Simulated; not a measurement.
# How the atoms sit in TiO

TiO (space group C2/m, No. 12), with a = 9.237 Å, b = 4.131 Å, c = 5.776 Å and β = 107.3°. Cell and atoms were relaxed with PBE with D3(BJ) dispersion.

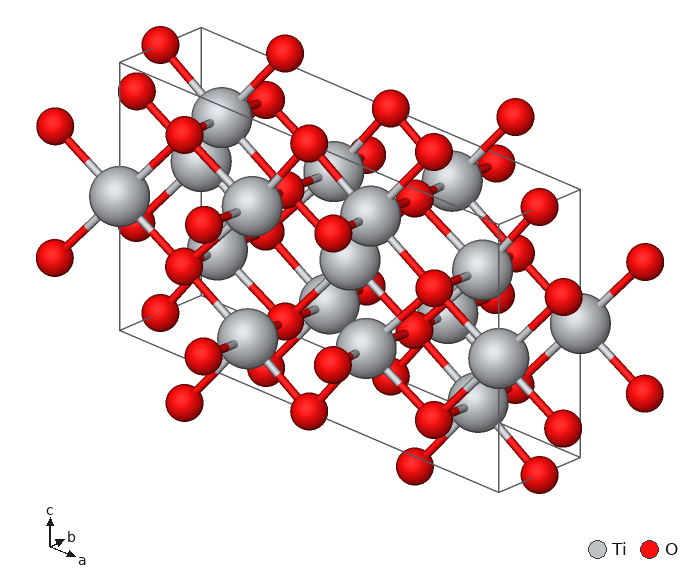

The frame is the conventional cell. Atoms beyond the cell are drawn where they complete the neighbours of those inside.

Of the 10 Ti atoms in the cell, 2 have four O neighbours, 2.04–2.09 Å away, in a flat square. The other 8 have five O neighbours, 1.98–2.13 Å away, at the corners of a square pyramid. The bonds link all atoms into one three-dimensional net.

With 10 formula units in a cell of 210.4 Å³ the density is 5.04 g/cm³.

Measured cost: 100 s on 4 threads of Arm Neoverse V2, shared host (cell relaxation, PBE+D3(BJ), TiO, 10 atoms, k-mesh 8×8×6, cutoff 420 eV).
